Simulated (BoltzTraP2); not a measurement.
# ZnCdSe₂: Seebeck coefficient across the gap

ZnCdSe₂ (space group R3m, No. 160); a = 4.129 Å and c = 20.431 Å. Bands from the unnamed code with PBEsol, interpolated and summed by BoltzTraP2 with a constant relaxation time.

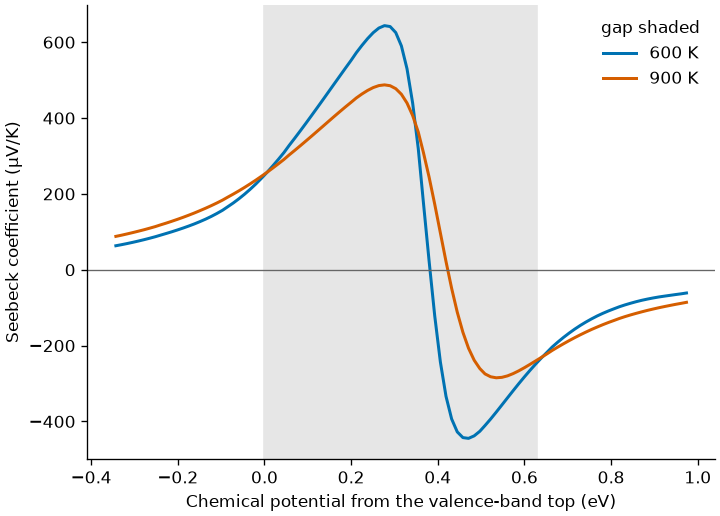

At 600 K S reaches 644 µV/K on the hole side of the gap and −445 µV/K on the electron side. It passes through zero at 0.38 eV, where the parts of holes and electrons cancel. The rule of Goldsmid and Sharp, E_g ≈ 2e|S|T at the largest |S|, gives 0.77 eV; the gap of these bands is 0.63 eV. The rule is rough where one side conducts better than the other, as here. PBEsol tends to make gaps too small, and the peaks with them. Spin–orbit coupling is left out; it would split the bands at the edges, which can change the curves for holes most. The run says nothing on whether this crystal structure is the stable one.

Unless a measurement is named, the values are calculated.

Measured cost of this study's runs, whether or not they are used above (PBEsol, ZnCdSe2, 4 atoms), all on 2 threads of Intel Xeon Platinum 8259CL at 2.50GHz (Skylake/Cascade Lake), shared host:

| program | run | k-mesh | cutoff | dense mesh | wall time |
| --- | --- | --- | --- | --- | --- |
| unnamed code | cell relaxation | 12×12×12 | 420 eV | – | 1.8 min |
| unnamed code | SCF, dense-mesh levels and bands, from a saved state | 12×12×12 | 420 eV | 18×18×18 | 80 s |
| BoltzTraP2 | BoltzTraP2 interpolation and integration | – | – | 18×18×18 | 11 s |
